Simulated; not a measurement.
# How the atoms sit in RbLuS₂

RbLuS₂ in the trigonal space group R3̄m, a = 4.001 Å and c = 23.001 Å. The picture shows the structure after relaxing cell and atoms with PBE.

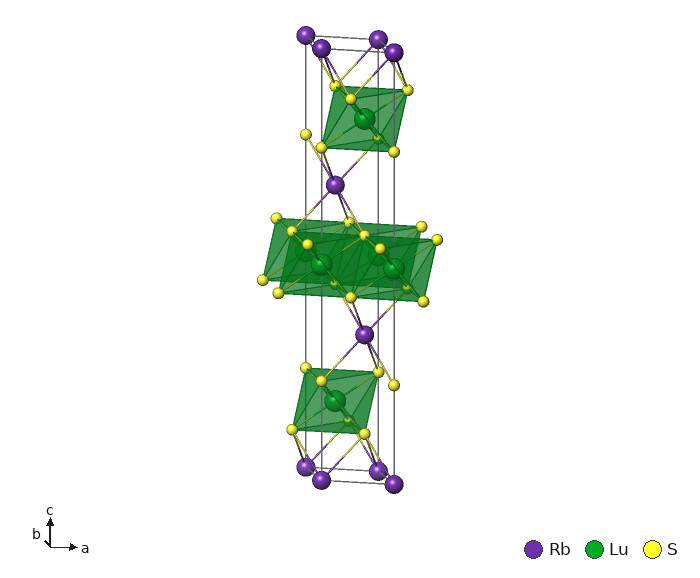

The Lu atoms sit inside the shaded polyhedra. The frame is the conventional cell. Atoms beyond the cell are drawn where they complete the neighbours of those inside.

Around each Rb lie six S, 3.32 Å away. Each Lu has six S neighbours, 2.73 Å away, at the corners of an octahedron. The LuS₆ octahedra share edges with one another. Each S is bound to three Lu and three Rb. Taken together, the bonds run through the whole crystal in three dimensions.

With 3 formula units in a cell of 318.9 Å³ the density is 5.07 g/cm³. The run says nothing on whether this crystal structure is the stable one.

The run (cell relaxation, PBE, RbLuS2, 4 atoms, k-mesh 8×8×8, cutoff 420 eV) took 34 s on 1 thread of Intel Xeon Platinum 8488C (Sapphire Rapids), shared host.
